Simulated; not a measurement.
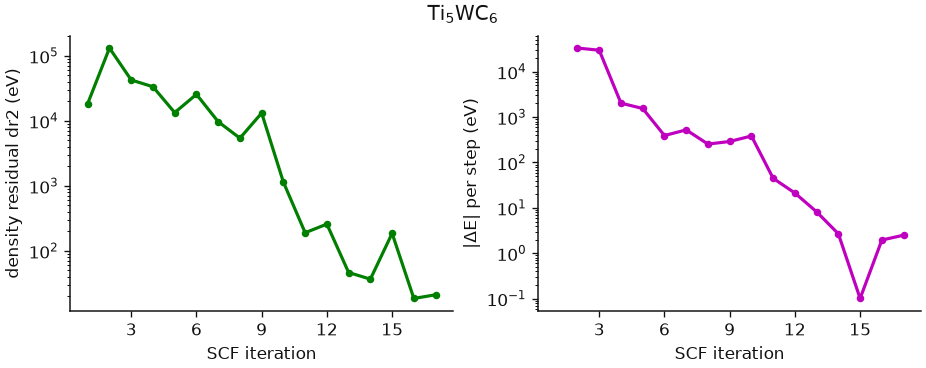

The plot shows the SCF iterations of a calculation: density residual dr2, step-to-step change of the Harris–Foulkes energy.

Ti5WC6 (12 atoms in the cell), run with an electronic-structure code.

```
crystal:
  lattice:
    - [3.0634162772, 0.0, 0.0]
    - [-1.5317081386, 2.6529963184, 0.0]
    - [0.0, 0.0, 15.0720932583]
  atoms:
    - { symbol: Ti, position: [0.6666666667, 0.3333333333, 0.6686575328] }
    - { symbol: Ti, position: [0.3333333333, 0.6666666667, 0.3313424672] }
    - { symbol: Ti, position: [0.6666666667, 0.3333333333, 0.1652458114] }
    - { symbol: Ti, position: [0.0, 0.0, 0.0] }
    - { symbol: Ti, position: [0.3333333333, 0.6666666667, 0.8347541886] }
    - { symbol: W, position: [0.0, 0.0, 0.5] }
    - { symbol: C, position: [0.3333333333, 0.6666666667, 0.5837054389] }
    - { symbol: C, position: [0.6666666667, 0.3333333333, 0.4162945611] }
    - { symbol: C, position: [0.0, 0.0, 0.2499305934] }
    - { symbol: C, position: [0.3333333333, 0.6666666667, 0.0832987516] }
    - { symbol: C, position: [0.6666666667, 0.3333333333, 0.9167012484] }
    - { symbol: C, position: [0.0, 0.0, 0.7500694066] }
basis:
  ecutwfc: 420
kpoints:
  mp_grid: { grid: [12, 12, 4] }
hamiltonian:
  xc: lda
scf:
  occupations: { method: gaussian, width: 0.1 }
  mixing: { preconditioner: none }
  initial_density: { chi_scale: 0.3 }
output:
  forces: true
  eigenvalues: true
  stress: true
```

Command:
```bash
dft run input.yaml --threads 1 --pin off --max-ram 2560MiB --backend cpu --events-out ev --progress --plain --runs-dir out
```

> Did the calculation converge?

It was still iterating, at step 17, when the time limit ended it. The residual first shoots up to about 1.3 × 10⁵ at step 2. It then comes down slowly and unevenly, and has reached only 21 when the run stops.

> Read the residual at the first and at the last step drawn.

It starts near 1.8 × 10⁴ and ends near 21 eV.

Timing: the run behind this (12 atoms in its input) was stopped at its time limit after 6.8 min of wall time on one thread of Intel Xeon at 2.5 GHz (Skylake/Cascade Lake), with a peak memory of 0.64 GiB. The host was shared with other jobs. The program was a development build.
